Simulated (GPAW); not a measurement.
# Optical response of SnS2 (Berndtite-2T)

Aim: the dielectric function of SnS2 (Berndtite-2T), and the optical constants that follow from it. The cell comes from an older database entry, whose edges can differ from later determinations, mostly by under a per cent.

Calculated with GPAW 26.7.0; DFT, PBE, plane-wave PAW (GPAW data sets), scalar-relativistic, RPA, optical limit.

The database entry behind the starting cell differs from later determinations by our own check (c about 0.5 % short), so it need not match the best structure at ambient conditions.

### Step 1. The starting structure

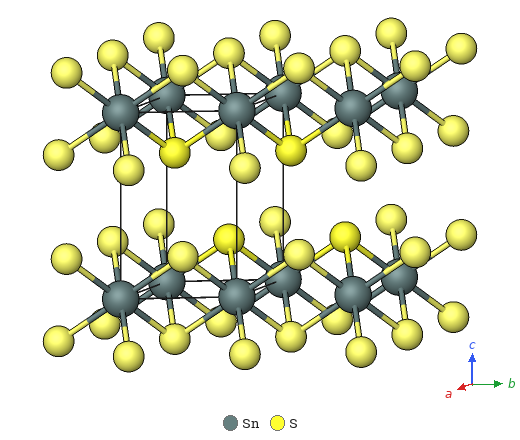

The cell as given, slightly off an axis (tin teal, sulfur yellow). 1×2×1 cells are drawn. Some periodic images of atoms are drawn too.

As a file:

```
Sn S
1.0
     3.63900    0.00000    0.00000
    -1.81950    3.15147    0.00000
     0.00000    0.00000    5.86800
Sn S
1 2
Direct
  0.00000 0.00000 0.00000
  0.66667 0.33333 0.75000
  0.33333 0.66667 0.25000
```

### Step 2. Bands for the response

At the fixed density, many empty bands are solved on the mesh of the response, since the spectrum sums over them.

This step: DFT, PBE, plane-wave PAW (GPAW data sets), scalar-relativistic, bands at fixed density (GPAW 26.7.0).

nscf.py

```python
from ase.dft.bandgap import bandgap
from gpaw import GPAW, FermiDirac

calc = GPAW('gs.gpw').fixed_density(kpts={'size': (12, 12, 5), 'gamma': True}, nbands=69, convergence={'bands': 63},
                                    occupations=FermiDirac(0.001), txt='nscf.txt')
print('gap (eV)', bandgap(calc, output=None)[0])
print('direct gap (eV)', bandgap(calc, direct=True, output=None)[0])
print('top band over the Fermi level (eV)', min(calc.get_eigenvalues(kpt=k)[62] for k in range(len(calc.get_ibz_k_points()))) - calc.get_fermi_level())
calc.write('full.gpw', mode='all')
```

Command:

```bash
$ OMP_NUM_THREADS=1 python nscf.py
```

Numbers of over 12 decimals in the logs are rounded to 6 here.

Log:

```text
Diagonalizing LCAO Hamiltonian
Converting LCAO to pw mode
convergence criteria:
- Maximum integral of absolute [eigenst]ate change: 4e-08 eV^2 / valence electron
maximum number of iterations: 150

SCF iterations
|iter     |      energy | eigst |  dens |
|iter:   1||             | +3.83 |       |
|iter:   2||             | +2.60 |       |
|iter:   3||             | +1.43 |       |
|iter:   4||             | +0.31 |       |
|iter:   5||             | -0.47 |       |
|iter:   6||             | -1.09 |       |
|iter:   7||             | -1.65 |       |
|iter:   8||             | -2.28 |       |
|iter:   9||             | -2.88 |       |
|iter:  10||             | -3.53 |       |
|iter:  11||             | -4.14 |       |
|iter:  12||             | -4.66 |       |
|iter:  13||             | -5.08 |       |
|iter:  14||             | -5.48 |       |
|iter:  15||             | -5.88 |       |
|iter:  16||             | -6.27 |       |
|iter:  17||             | -6.63 |       |
|iter:  18||             | -6.95 |       |
|iter:  19||             | -7.23 |       |
|iter:  20||             | -7.46c|       |
SCF steps: 20
  __  _  _
 | _ |_)|_||  |
 |__||  | ||/\| - 26.7.0

Versions:
  Python: 3.12.14
  ASE:    3.29.0
  Numpy:  2.5.5
  Scipy:  1.18.1
  Libxc:  7.0.0

Input parameters:
  mode=PW(ecut=500.0),
  convergence={'bands': 63},
  gpts=array([20, 20, 32]),
  kpts=MonkhorstPack(size=(12, 12, 5), gamma=True),
  maxiter=150,
  nbands=69,
  occupations=Occupations(name='fermi-dirac', width=0.001, fixmagmom=False),
  parallel={},
  xc=XC(name='PBE')

--- standard output ---
gap (eV) 1.465566
direct gap (eV) 1.958815
top band over the Fermi level (eV) 38.698703
```

It took 3.8 min on 1 thread of Arm Neoverse V2, shared host; peak memory 0.33 GiB.

Read-outs, printed or worked out from the files:

- gap on the k-mesh: 1.466 eV
- direct gap on the mesh: 1.959 eV

### Step 3. Dielectric function, RPA

Transitions between filled and empty bands, summed over the zone, give the optical response, so mesh, band count and broadening shape it.

The induced potential is part of this response.

This step: DFT, PBE, plane-wave PAW (GPAW data sets), scalar-relativistic, RPA, optical limit (GPAW 26.7.0).

df.py

```python
from gpaw.response.df import DielectricFunction

df = DielectricFunction('full.gpw', frequencies={'type': 'nonlinear', 'domega0': 0.03, 'omega2': 8},
                        ecut=50,
                        eta=0.15,
                        nbands=63,
                        txt='df.txt')
for direction in ['x', 'z']:
    df.get_dielectric_function(xc='RPA', direction=direction, filename=f'df_{direction}.csv')
```

Command:

```bash
$ OMP_NUM_THREADS=1 python df.py
```

Log:

```text
Using integrator: PointIntegrator
NonLinearFrequencyDescriptor(from 0.000 to 63.696 eV, 495 points)
Nonperiodic BCs:  [False False False]
Using integrator: PointIntegrator
NonLinearFrequencyDescriptor(from 0.000 to 63.696 eV, 495 points)
Nonperiodic BCs:  [False False False]

Calculating chi0 body with:
    Ground state adapter containing:
    Number of spins: 1
    Number of kpoints: 720
    Number of irreducible kpoints: 81
    Number of completely occupied states: 13
    Number of partially occupied states: 13

    Linear response parametrization:
    q_c: [0.0, 0.0, 0.0]
    Number of frequency points: 495
    Planewave cutoff: 50.0
    Number of bands: 63
    Number of planewaves: 55
    Broadening (eta): 0.15

Integrating chi0 body.

Symmetries of q_c:
    Direct symmetries (Uq -> q): 12
    Indirect symmetries (TUq -> q): 0
In total 12 allowed symmetries.

81 groups of equivalent kpoints. 88.75% reduction.

Integral kind: spectral function

Calculating chi0 optical extensions with:
    Ground state adapter containing:
    Number of spins: 1
    Number of kpoints: 720
    Number of irreducible kpoints: 81
    Number of completely occupied states: 13
    Number of partially occupied states: 13

    Linear response parametrization:
    Number of frequency points: 495
    Planewave cutoff: 50.0
    Number of bands: 63
    Number of planewaves: 55
    Broadening (eta): 0.15
Integrating chi0 head and wings.

Symmetries of q_c:
    Direct symmetries (Uq -> q): 12
    Indirect symmetries (TUq -> q): 0
In total 12 allowed symmetries.

81 groups of equivalent kpoints. 88.75% reduction.

Integral kind: spectral function wings
```

Elapsed: 24 s, on 1 thread; peak memory 0.3 GiB.

Read-outs, printed or worked out from the files:

- electronic dielectric constant ε∞, mean over x, y and z (by symmetry where fewer were run): 7.233
- main peak of Im epsilon, first axis: 5.510 eV

The Im ε has structure finer than the step of the table below, so its rows give means over 1 eV, whole bins alone (the curve runs from 0 to 14.0 eV). Peaks (eV: height): E ∥ x 4.9: 12.6, 5.5: 13.7; E ∥ z 2.4: 5.49, 5.7: 5.34, 9.8: 6.09.

Values under the direct gap are tails of Lorentzian lines. The Im ε by photon energy; means over each step:

```csv
photon energy (eV),E ∥ x,E ∥ z
1,0.136,0.143
2,1.11,2.40
3,3.83,3.63
4,8.68,1.29
5,11.7,2.30
6,9.61,4.89
7,6.58,4.55
8,3.74,3.82
9,3.55,4.16
10,2.68,5.82
11,1.87,4.27
12,1.41,3.32
13,1.08,2.11
```

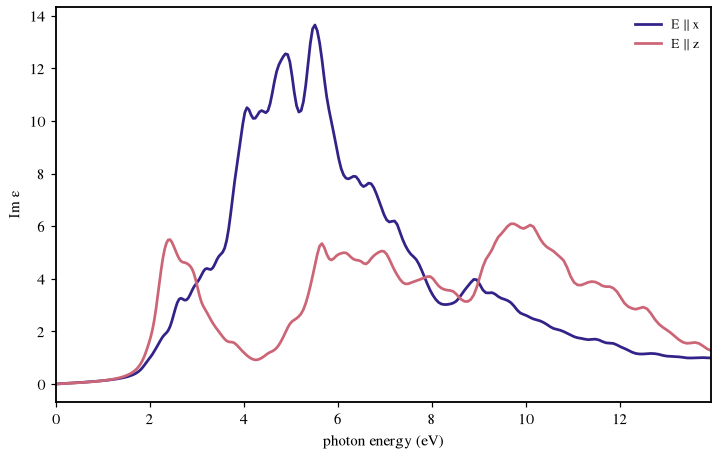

Im ε against photon energy.

Table of Re ε by photon energy:

```
photon energy (eV)   E ∥ x  E ∥ z
                 0    7.95   5.81
                 1    8.32   6.16
                 2   10.00   8.40
                 3    10.6   2.93
                 4    10.9   3.80
                 5    3.64   6.02
                 6   -1.72   4.40
                 7   -2.15   2.52
                 8   -2.23   2.10
                 9   -1.29   3.63
                10   -1.52  0.900
                11   -1.26  -1.08
                12   -1.05  -1.52
                13  -0.628  -1.62
```

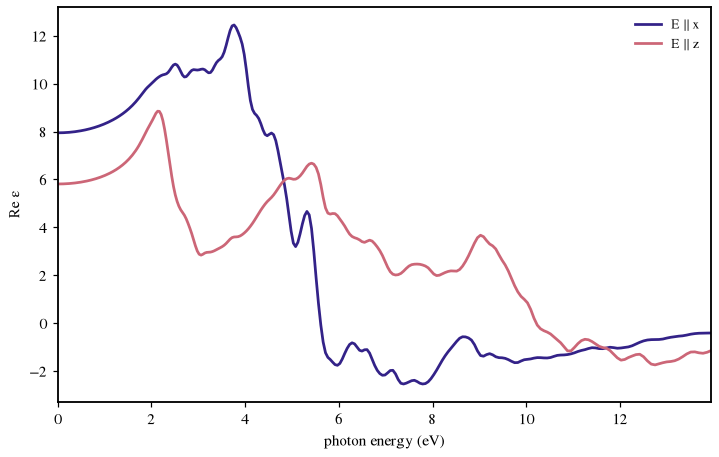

Re ε against photon energy.

Values under the direct gap are tails of Lorentzian lines. Table of loss function −Im 1/ε at q → 0 by energy loss; read off at these points:

```
energy loss (eV)    E ∥ x    E ∥ z
               0        0        0
               1  0.00181  0.00331
               2  0.00983   0.0227
               3   0.0304    0.165
               4   0.0456   0.0756
               5   0.0762   0.0557
               6    0.110    0.113
               7    0.141    0.159
               8    0.205    0.195
               9    0.233    0.137
              10    0.286    0.164
              11    0.371    0.236
              12    0.456    0.247
              13    0.698    0.300
```

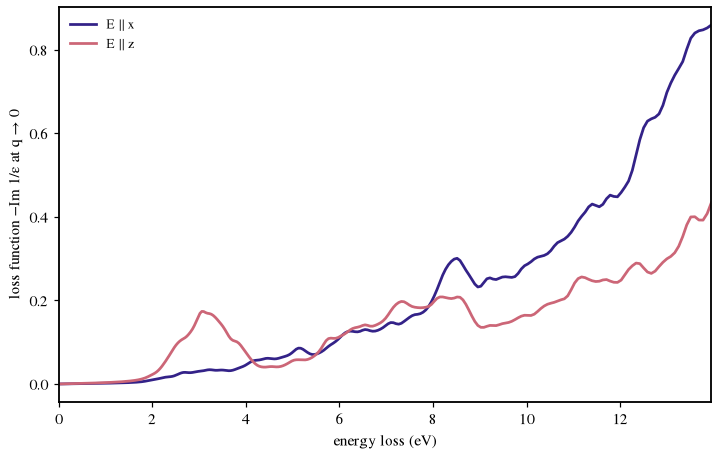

Loss function −Im 1/ε at q → 0, plotted against energy loss.

Table of refractive index n and extinction k by photon energy:

```
photon energy (eV)  n, E ∥ x  k, E ∥ x  n, E ∥ z  k, E ∥ z
                 0      2.82         0      2.41         0
                 1      2.88    0.0218      2.48    0.0253
                 2      3.17     0.157      2.91     0.286
                 3      3.30     0.582      1.97     0.964
                 4      3.59      1.40      1.97     0.304
                 5      2.85      2.11      2.50     0.465
                 6      1.90      2.31      2.34      1.05
                 7      1.51      2.11      2.02      1.24
                 8     0.971      1.78      1.82      1.11
                 9      1.18      1.64      2.12     0.927
                10     0.866      1.51      1.86      1.60
                11     0.692      1.32      1.23      1.61
                12     0.603      1.19      1.04      1.61
                13     0.550     0.965     0.706      1.46
```

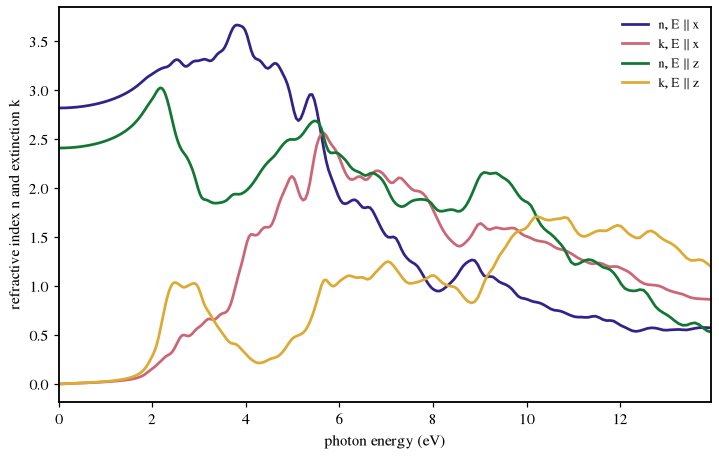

Refractive index n and extinction k against photon energy.

The reflectivity at normal incidence has structure finer than the step of the table below, so its rows give means over 1 eV, whole bins alone (the curve runs from 0 to 14.0 eV). Peaks (eV: height): E ∥ x 4.9: 41.1, 5.7: 47.1, 7.8: 46.3, 9.8: 40.7, 12.2: 40.2; E ∥ z 2.3: 27.5, 5.6: 25.6, 10.9: 36.2, 13.3: 45.2.

Reflectivity at normal incidence against photon energy; means over each step:

```csv
photon energy (eV),E ∥ x (%),E ∥ z (%)
1,23.6,18.3
2,27.0,24.1
3,30.0,18.5
4,36.0,12.6
5,39.7,19.7
6,43.9,23.7
7,43.4,22.4
8,41.8,19.6
9,34.5,20.5
10,39.7,31.0
11,39.0,33.8
12,38.6,36.6
13,33.5,43.2
```

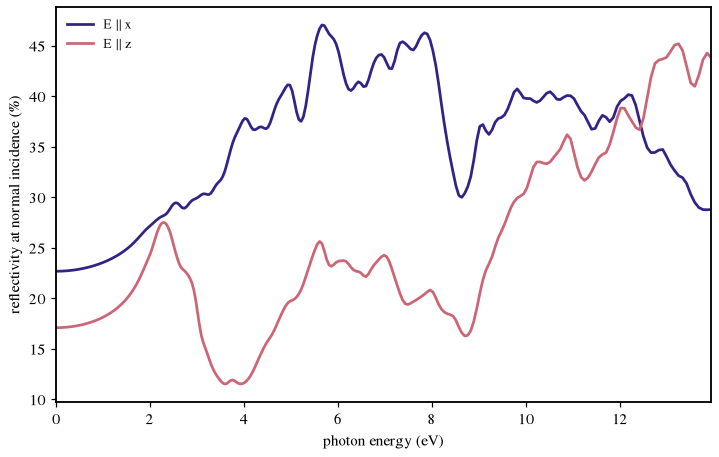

Reflectivity at normal incidence against photon energy.

Optical constants at common wavelengths, from n + ik = √ε:

```
wavelength (nm)   n x    k x  R (%) x   1/α x   n z    k z  R (%) z   1/α z
           1550  2.86  0.016     23.2  7.6 µm  2.45  0.018     17.7  6.8 µm
            532  3.24  0.294     28.3  144 nm  2.88  0.905     27.4   47 nm
            405  3.31  0.605     30.1   53 nm  1.90  0.879     17.2   37 nm
            365  3.37  0.683     31.1   43 nm  1.85  0.586     12.6   50 nm
            308  3.56  1.451     37.8   17 nm  1.98  0.291     11.7   84 nm
            248  2.85  2.114     40.9  9.3 nm  2.50  0.464     19.7   42 nm
            193  1.84  2.118     41.4  7.3 nm  2.16  1.088     22.7   14 nm
```

Below the direct gap, k and the depth come from the tails of the Lorentzian lines, not from transitions.

Rows near the edge hang on the gap, which this functional as a rule makes too small, and phonon-assisted absorption is left out.

At 1064 nm the birefringence n(z) − n(x) is -0.398: the crystal is uniaxial negative at this level.

### Step 4. Results

* electronic dielectric constant ε∞, mean over x, y and z (by symmetry where fewer were run) (RPA): 7.23
* main peak of Im epsilon, first axis: 5.51 eV

What this shows: At this level (PBE, RPA) SnS2 has a mean ε∞ = 7.23 and n = 2.86 at 1550 nm (E ∥ x), and Im ε peaks at 5.5 eV (E ∥ x). On the mesh the gap is 1.47 eV and the least direct gap 1.96 eV, so on this mesh the band edges lie at different points. Local fields change the static value along x from 8.94 to 7.95 (-11 %). Distinct maxima of Im ε, read by a parabola through the highest points, lie at 4.90 eV (13), 5.51 eV (14) and 8.92 eV (4.0) for E ∥ x. The static values by axis are 7.95 (x), 5.81 (z). At 1064 nm the birefringence n(z) − n(x) is -0.398: the crystal is uniaxial negative at this level. Excitons and phonon-assisted transitions are missing; PBE gaps are as a rule too small, which pulls the onset down and ε∞ up. Spin-orbit coupling is left out although heavy atoms are present. The sum runs over mesh points, so small or evenly spaced maxima can still be ripples of the mesh.

[Machine, clock and banner lines and Python warnings are left out of the logs.]

[Logs are printed without paths, hosts, clocks, repeated set-up lines and the standing remarks that a program may print on its own settings, such as how far it seeks lower states.]

[Hosts, paths, dates, database ids (printed as entryN), source tags and the programs' standing remarks are cut or masked in the printed files.]
